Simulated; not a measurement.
# How much light does one layer of SrH₂O₂ absorb?

A sheet of SrH₂O₂, a = 3.911 Å in the plane. Its cell was built from a single layer of CaH₂O₂, with all Ca replaced by Sr. The response was computed with PBE and spin–orbit coupling, from independent transitions between the bands, on a mesh of 12 × 12 × 1 k-points, with Gaussian lines of 0.17 eV full width. The curve is for a free sheet in a vacuum, with light falling on it at a right angle.

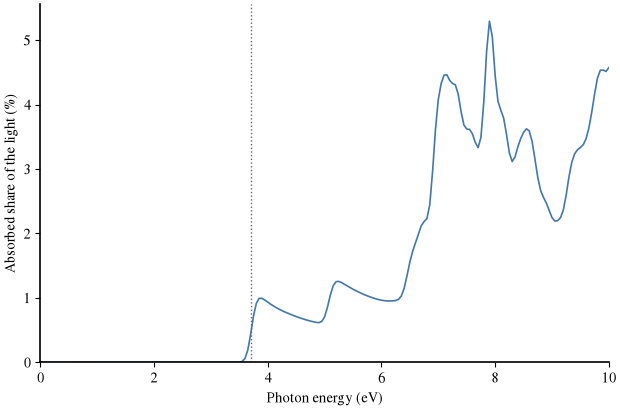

The dotted line marks the smallest vertical gap on the mesh, 3.70 eV. In the range drawn absorption is strongest at 7.9 eV, where the sheet takes up 5.3 % of the light. The first maximum lies at 3.9 eV with 1.0 %.

Weak waves in the curves can still stem from the k-mesh. The attraction between electron and hole, which binds excitons especially strongly in sheets, is left out. Local fields are left out too. PBE as a rule gives too small a gap, which the missing attraction, strong in sheets, offsets in part. Whether the sheet is stable in this form isn't tested.

Run time: 52 s on 4 threads of Intel Xeon Platinum 8488C (Sapphire Rapids), shared host (SCF and optical response, PBE, spin-orbit, SrH2O2, 5 atoms, k-mesh 8×8×1, cutoff 420 eV, dense mesh 12×12×1).
